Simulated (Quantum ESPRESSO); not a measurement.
# Atoms in LaSi₂

LaSi₂ in the tetragonal space group I4₁/amd, a = 4.354 Å and c = 13.794 Å. This is the relaxed structure, by PBE in Quantum ESPRESSO.

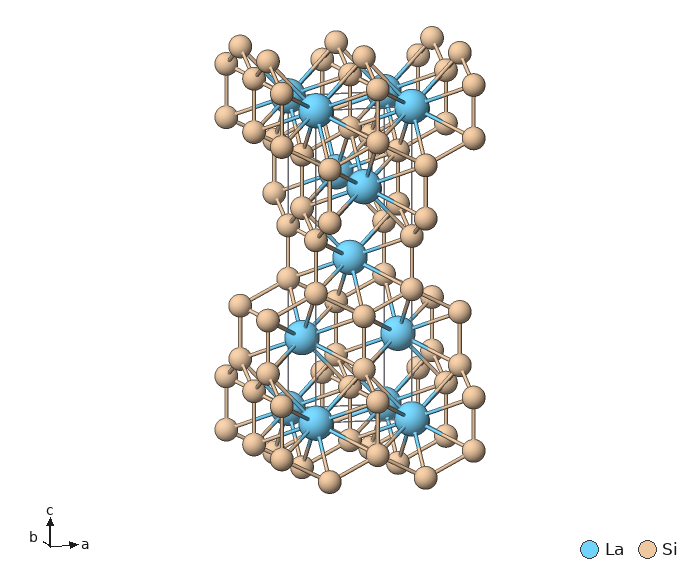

Thin lines mark the conventional cell. Atoms beyond the cell are drawn where they complete the neighbours of those inside.

Around each La lie twelve Si, four at 3.15 Å and eight at 3.30 Å. Each Si is bound to six La and three Si. The bonds link all atoms into one three-dimensional net.

With 4 formula units in a cell of 261.5 Å³ the density is 4.95 g/cm³.

Run time: 8.4 min on 8 MPI ranks of AMD EPYC 7R43 (Zen 3), shared host (Quantum ESPRESSO's pw.x, cell relaxation, PBE, LaSi2, 6 atoms, k-mesh 8×8×8, cutoff 612.3 eV).

[This study's Quantum ESPRESSO runs used version 7.5.]
